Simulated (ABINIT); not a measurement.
# RbH (Fm-3m): G0W0 in ABINIT against the bands in the self-energy

How does the gap of RbH (Fm-3m) converge in the bands in the self-energy?

Method: LDA and many-body steps on it, plane waves, in ABINIT 10.8.3.

The database entry behind the starting cell differs from later determinations by our own check (0.1 to 0.3 % short, probably kX units), so it need not match the best structure at ambient conditions.

## Step 1: Starting point

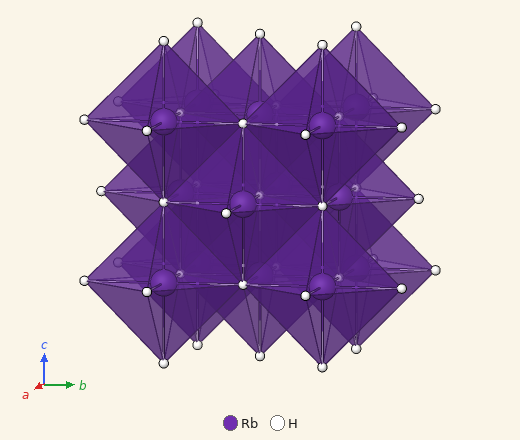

Start, viewed slightly off an axis; rubidium purple, hydrogen white. This picture shows the conventional cell, with its axes. Some periodic images of atoms are drawn too.

As a file:

```cif
data_structure
_symmetry_space_group_name_H-M 'Fm-3m'
_symmetry_Int_Tables_number 225
_cell_length_a 6.0370
_cell_length_b 6.0370
_cell_length_c 6.0370
_cell_angle_alpha 90.000
_cell_angle_beta 90.000
_cell_angle_gamma 90.000
_cell_volume 220.02
loop_
_atom_site_label
_atom_site_type_symbol
_atom_site_symmetry_multiplicity
_atom_site_Wyckoff_symbol
_atom_site_fract_x
_atom_site_fract_y
_atom_site_fract_z
_atom_site_occupancy
Rb1 Rb 4 a 0.00000 0.00000 0.00000 1
H1 H 4 b 0.50000 0.00000 0.00000 1
```

The cell and positions come from the Crystallography Open Database and are kept as given unless a step says otherwise.

## Step 2: Screening, 4×4×4 mesh, 129 bands, screening to 176.9 eV

This step: ABINIT 10.8.3; RPA screening on LDA, plane waves, norm-conserving pseudopotentials.

The RPA dielectric matrix is built and inverted for each q.

run.abi

```
acell 3*1.0 Angstrom
rprim 
  0.000000000000 3.018500000000 3.018500000000
  3.018500000000 0.000000000000 3.018500000000
  3.018500000000 3.018500000000 0.000000000000
ntypat 2
znucl 37 1
natom 2
typat 1 2
xred 
  0.000000000000 0.000000000000 0.000000000000
  0.500000000000 0.500000000000 0.500000000000
pp_dirpath "pseudos"
pseudos "Rb.upf, H.upf"
ecut 31
ngkpt 4 4 4
nshiftk 1
shiftk 0 0 0
kptopt 1
chksymbreak 0
istwfk *1
occopt 1
irdwfk 1
optdriver 3
nband 129
ecuteps 6.5
inclvkb 2
awtr 1
symchi 1
indata_prefix "in"
outdata_prefix "out"
tmpdata_prefix "tmp"
```

Launch:

```sh
OMP_NUM_THREADS=1 mpirun -n 4 abinit run.abi > log
```

What it wrote:

```text
.Version 10.8.3 of ABINIT. v10.8.2 released Aug 2026.

 Symmetries : space group Fm -3 m (#225); Bravais cF (face-center cubic)
[... echo of the input left out ...]
== DATASET  1 ==================================================================
-   mpi_nproc: 4, omp_nthreads: 1 (-1 if OMP is not activated)

--- !DatasetInfo
iteration_state: {dtset: 1, }
dimensions: {natom: 2, nkpt: 8, mband: 129, nsppol: 1, nspinor: 1, nspden: 1, mpw: 3119, }
cutoff_energies: {ecut:  31.0, pawecutdg:  -1.0, }
electrons: {nelect:   1.00000000E+01, charge:   0.00000000E+00, occopt:   1.00000000E+00, tsmear:   1.00000000E-02, }

 SCREENING: Calculation of the susceptibility and dielectric matrices

 Based on a program developped by R.W. Godby, V. Olevano, G. Onida, and L. Reining.
 Incorporated in ABINIT by V. Olevano, G.-M. Rignanese, and M. Torrent.
.Using double precision arithmetic ; gwpc =  8

[... cell and pseudopotentials left out ...]
--------------------------------------------------------------------------------

 ==== K-mesh for the wavefunctions ====
 Number of points in the irreducible wedge :     8
[... list of points left out ...]
 Together with 48 symmetry operations and time-reversal symmetry
 yields    64 points in the full Brillouin Zone.

 ==== Q-mesh for the screening function ====
 Number of points in the irreducible wedge :     8
[... list of points left out ...]
 Together with 48 symmetry operations and time-reversal symmetry
 yields    64 points in the full Brillouin Zone.

 setmesh: FFT mesh size selected  =    30x   30x   30
          total number of points  =        27000

 vcoul_init : cutoff-mode = AUXILIARY_FUNCTION
 q-points for optical limit:   1
     1)      0.000010    0.000020    0.000030

- screening: taking advantage of time-reversal symmetry
- Maximum band index for partially occupied states nbvw = 5
- Remaining bands to be divided among processors   nbcw = 124
- Number of bands treated by each node ~31

 Number of electrons calculated from density =   10.0000; Expected =   10.0000
 average of density, n =  0.026940
 r_s =    2.0694
 omega_plasma =   15.8327 [eV]

 calculating chi0 at frequencies [eV] :
  1    0.000000E+00    0.000000E+00
  2    0.000000E+00    1.583272E+01

--------------------------------------------------------------------------------
  q-point number  1        q = ( 0.000000, 0.000000, 0.000000) [r.l.u.]
--------------------------------------------------------------------------------
[... chi0 elements left out ...]
 For q-point:  0.000010 0.000020 0.000030
  dielectric constant =   2.9006
  dielectric constant without local fields =   3.3193

  Average fulfillment of the sum rule on Im[epsilon] for q-point    1 :     90.27  [%]
[... wings left out ...]
  q-point number  2        q = ( 0.250000, 0.000000, 0.000000) [r.l.u.]
--------------------------------------------------------------------------------
[... chi0 elements left out ...]
  Average fulfillment of the sum rule on Im[epsilon] for q-point    2 :     95.62  [%]

 [... 6 further q-points ...]
```

Run time: 16 s. Hardware: 4 MPI ranks of Arm Neoverse V2, shared host; peak memory 0.89 GiB; 63 s of CPU time.

This step gave:

```yaml
eps_infinity_with_local_fields_on_this_mesh_along_the_program_s_q_direction: 2.901
the_same_without_local_fields: 3.319
plasma_frequency: 15.83 eV
plane_waves_in_the_screening_matrix: 283
```

Local fields lower ε∞ by 13 %.

## Step 3: 13 bands

This step: G0W0 on LDA, plane waves, norm-conserving pseudopotentials.

Changes to run.abi since step 2:

```diff
@@ -23,8 +23,17 @@
 irdwfk 1
-optdriver 3
-nband 129
+optdriver 4
+nband 13
+gwcalctyp 0
+ecutsigx 31
+symsigma 1
+nkptgw 2
+kptgw 
+  0.5000000000 0.0000000000 0.0000000000
+  0.0000000000 0.0000000000 0.0000000000
+bdgw 
+  3 8
+  2 9
 ecuteps 6.5
-inclvkb 2
-awtr 1
-symchi 1
+irdscr 1
+ppmodel 1
 indata_prefix "in"
```

What it wrote:

```text
.Version 10.8.3 of ABINIT. v10.8.2 released Aug 2026.

 Symmetries : space group Fm -3 m (#225); Bravais cF (face-center cubic)
[... echo of the input left out ...]
== DATASET  1 ==================================================================
-   mpi_nproc: 4, omp_nthreads: 1 (-1 if OMP is not activated)

--- !DatasetInfo
iteration_state: {dtset: 1, }
dimensions: {natom: 2, nkpt: 8, mband: 13, nsppol: 1, nspinor: 1, nspden: 1, mpw: 3119, }
cutoff_energies: {ecut:  31.0, pawecutdg:  -1.0, }
electrons: {nelect:   1.00000000E+01, charge:   0.00000000E+00, occopt:   1.00000000E+00, tsmear:   1.00000000E-02, }

 SIGMA: Calculation of the GW corrections

 Based on a program developped by R.W. Godby, V. Olevano, G. Onida, and L. Reining.
 Incorporated in ABINIT by V. Olevano, G.-M. Rignanese, and M. Torrent.
.Using double precision arithmetic ; gwpc =  8

[... cell and pseudopotentials left out ...]
--------------------------------------------------------------------------------

 ==== K-mesh for the wavefunctions ====
 Number of points in the irreducible wedge :     8
[... list of points left out ...]
 Together with 48 symmetry operations and time-reversal symmetry
 yields    64 points in the full Brillouin Zone.

 ==== Q-mesh for screening function ====
 Number of points in the irreducible wedge :     8
[... list of points left out ...]
 Together with 48 symmetry operations and time-reversal symmetry
 yields    64 points in the full Brillouin Zone.

 vcoul_init : cutoff-mode = AUXILIARY_FUNCTION
 q-points for optical limit:   1
     1)      0.000010    0.000020    0.000030
 setmesh: FFT mesh size selected  =    45x   45x   45
          total number of points  =        91125

 Number of electrons calculated from density =   10.0000; Expected =   10.0000
 average of density, n =  0.026940
 r_s =    2.0694
 omega_plasma =   15.8327 [eV]

 === KS Band Gaps ===
  >>>> For spin  1
   Minimum direct gap =   2.5356 [eV], located at k-point      :   0.5000  0.0000  0.0000
   Fundamental gap    =   2.5356 [eV], Top of valence bands at :   0.5000  0.0000  0.0000
                                       Bottom of conduction at :   0.5000  0.0000  0.0000
 SIGMA fundamental parameters:
 PLASMON POLE MODEL  1
 number of plane-waves for SigmaX                 3119
 number of plane-waves for SigmaC and W            283
 number of plane-waves for wavefunctions          3119
 number of bands                                    13
 number of independent spin polarizations            1
 number of spinorial components                      1
 number of k-points in IBZ                           8
 number of q-points in IBZ                           8
 number of symmetry operations                      48
 number of k-points in BZ                           64
 number of q-points in BZ                           64
 number of frequencies for dSigma/dE                 9
 frequency step for dSigma/dE [eV]                0.25
 number of omega for Sigma on real axis              0
 max omega for Sigma on real axis  [eV]           0.00
 zcut for avoiding poles [eV]                     0.10

 EPSILON^-1 parameters (SCR file):
 dimension of the eps^-1 matrix on file            283
 dimension of the eps^-1 matrix used               283
 number of plane-waves for wavefunctions          3119
 number of bands                                   129
 number of q-points in IBZ                           8
 number of frequencies                               2
 number of real frequencies                          1
 number of imag frequencies                          1

 matrix elements of self-energy operator (all in [eV])

 Perturbative Calculation

--- !SelfEnergy_ee
iteration_state: {dtset: 1, }
kpoint     : [   0.500,    0.000,    0.000, ]
spin       : 1
KS_gap     :    2.536
QP_gap     :    4.836
Delta_QP_KS:    2.300
data: !SigmaeeData |
     Band     E0 <VxcDFT>   SigX SigC(E0)      Z dSigC/dE  Sig(E)    E-E0       E
        3 -10.629 -15.147 -20.890   3.815   0.781  -0.281 -16.652  -1.505 -12.134
        4 -10.629 -15.147 -20.890   3.815   0.781  -0.281 -16.652  -1.505 -12.134
        5  -0.550 -10.050 -13.445   2.418   0.794  -0.260 -10.825  -0.775  -1.325
        6   1.985  -6.866  -2.799  -2.265   0.847  -0.181  -5.340   1.525   3.511
        7   5.472  -8.410  -3.519  -2.159   0.845  -0.183  -6.101   2.309   7.781
        8   5.472  -8.410  -3.519  -2.159   0.845  -0.183  -6.101   2.309   7.781

--- !SelfEnergy_ee
iteration_state: {dtset: 1, }
kpoint     : [   0.000,    0.000,    0.000, ]
spin       : 1
KS_gap     :    8.543
QP_gap     :   11.407
Delta_QP_KS:    2.865
data: !SigmaeeData |
     Band     E0 <VxcDFT>   SigX SigC(E0)      Z dSigC/dE  Sig(E)    E-E0       E
[...]
7   6.044  -8.470  -3.307  -2.373   0.839  -0.192  -6.129   2.341   8.385
        8   6.044  -8.470  -3.307  -2.373   0.839  -0.192  -6.129   2.341   8.385
        9   6.044  -8.470  -3.307  -2.373   0.839  -0.192  -6.129   2.341   8.385

== END DATASET(S) ==============================================================
================================================================================

 -outvars: echo values of variables after computation  --------
           etotal      0.0000000000E+00
            nband          13
             nkpt           8
          spgroup         225
 [... the other variables as echoed above ...]

 Calculation completed.
```

Wall time 4.1 s (4 MPI ranks); peak memory 0.75 GiB; 16 s of CPU time.

Numbers from this step:

```yaml
g0w0_gap_on_the_points_computed: 4.836 eV
starting_gap_on_the_mesh: 2.536 eV
k_of_the_valence_top: 0.5, 0, 0
k_of_the_conduction_bottom: 0.5, 0, 0
z_at_the_valence_top: 0.794
z_at_the_conduction_bottom: 0.847
least_direct_g0w0_gap_on_the_computed_points: 4.836 eV
```

## Step 4: 16 bands

Changes to run.abi since step 3:

```diff
@@ -24,3 +24,3 @@
 optdriver 4
-nband 13
+nband 16
 gwcalctyp 0
```

What it wrote:

```text
.Version 10.8.3 of ABINIT. v10.8.2 released Aug 2026.

 Symmetries : space group Fm -3 m (#225); Bravais cF (face-center cubic)
[... echo of the input left out ...]
== DATASET  1 ==================================================================
-   mpi_nproc: 4, omp_nthreads: 1 (-1 if OMP is not activated)

--- !DatasetInfo
iteration_state: {dtset: 1, }
dimensions: {natom: 2, nkpt: 8, mband: 16, nsppol: 1, nspinor: 1, nspden: 1, mpw: 3119, }
cutoff_energies: {ecut:  31.0, pawecutdg:  -1.0, }
electrons: {nelect:   1.00000000E+01, charge:   0.00000000E+00, occopt:   1.00000000E+00, tsmear:   1.00000000E-02, }

 SIGMA: Calculation of the GW corrections

 Based on a program developped by R.W. Godby, V. Olevano, G. Onida, and L. Reining.
 Incorporated in ABINIT by V. Olevano, G.-M. Rignanese, and M. Torrent.
.Using double precision arithmetic ; gwpc =  8

[... cell and pseudopotentials left out ...]
--------------------------------------------------------------------------------

 ==== K-mesh for the wavefunctions ====
 Number of points in the irreducible wedge :     8
[... list of points left out ...]
 Together with 48 symmetry operations and time-reversal symmetry
 yields    64 points in the full Brillouin Zone.

 ==== Q-mesh for screening function ====
 Number of points in the irreducible wedge :     8
[... list of points left out ...]
 Together with 48 symmetry operations and time-reversal symmetry
 yields    64 points in the full Brillouin Zone.

 vcoul_init : cutoff-mode = AUXILIARY_FUNCTION
 q-points for optical limit:   1
     1)      0.000010    0.000020    0.000030
 setmesh: FFT mesh size selected  =    45x   45x   45
          total number of points  =        91125

 Number of electrons calculated from density =   10.0000; Expected =   10.0000
[...]
number of omega for Sigma on real axis              0
 max omega for Sigma on real axis  [eV]           0.00
 zcut for avoiding poles [eV]                     0.10

 EPSILON^-1 parameters (SCR file):
 dimension of the eps^-1 matrix on file            283
 dimension of the eps^-1 matrix used               283
 number of plane-waves for wavefunctions          3119
 number of bands                                   129
 number of q-points in IBZ                           8
 number of frequencies                               2
 number of real frequencies                          1
 number of imag frequencies                          1

 matrix elements of self-energy operator (all in [eV])

 Perturbative Calculation

--- !SelfEnergy_ee
iteration_state: {dtset: 1, }
kpoint     : [   0.500,    0.000,    0.000, ]
spin       : 1
KS_gap     :    2.536
QP_gap     :    4.858
Delta_QP_KS:    2.323
data: !SigmaeeData |
     Band     E0 <VxcDFT>   SigX SigC(E0)      Z dSigC/dE  Sig(E)    E-E0       E
        3 -10.629 -15.147 -20.890   3.669   0.779  -0.284 -16.763  -1.615 -12.245
        4 -10.629 -15.147 -20.890   3.669   0.779  -0.284 -16.763  -1.615 -12.245
        5  -0.550 -10.050 -13.445   2.195   0.790  -0.266 -10.998  -0.947  -1.498
[...]
--- !SelfEnergy_ee
iteration_state: {dtset: 1, }
kpoint     : [   0.000,    0.000,    0.000, ]
spin       : 1
KS_gap     :    8.543
QP_gap     :   11.319
Delta_QP_KS:    2.776
data: !SigmaeeData |
     Band     E0 <VxcDFT>   SigX SigC(E0)      Z dSigC/dE  Sig(E)    E-E0       E
[...]
8   6.044  -8.470  -3.307  -2.569   0.834  -0.200  -6.308   2.163   8.206
        9   6.044  -8.470  -3.307  -2.569   0.834  -0.200  -6.308   2.163   8.206

== END DATASET(S) ==============================================================
================================================================================

 -outvars: echo values of variables after computation  --------
           etotal      0.0000000000E+00
            nband          16
             nkpt           8
          spgroup         225
 [... the other variables as echoed above ...]

 Calculation completed.
```

Wall time 4.1 s (4 MPI ranks); peak memory 0.75 GiB; 16 s of CPU time.

Numbers from this step:

| Property | Result |
| --- | --- |
| G0W0 gap on the points computed | 4.858 eV |
| starting gap on the mesh | 2.536 eV |
| k of the valence top | 0.5, 0, 0 |
| k of the conduction bottom | 0.5, 0, 0 |
| Z at the valence top | 0.79 |
| Z at the conduction bottom | 0.843 |
| least direct G0W0 gap on the computed points | 4.858 eV |

[end of part 1 of 2]

[Paths, hosts, dates, memory and timing lines, banners, echoed tables and standing remarks are left out of the program output.]

[Logs are printed without paths, hosts, clocks, repeated set-up lines and the standing remarks that a program may print on its own settings, such as how far it seeks lower states.]

[Runs of the session that timed out or met a known fault of the program may be left out.]

[Hosts, paths, dates, database ids (printed as entryN), source tags and the programs' standing remarks are cut or masked in the printed files.]

[G0W0 gaps are taken among the corrected bands and points alone; a level outside them can change the order at an edge.]

[Where the unnamed code stands beside ABINIT at settings called matched, ABINIT's density can come from a denser mesh and the files from another edition; pairs whose starting gaps differed by over 0.03 eV were left out, so agreement reads better than it is.]
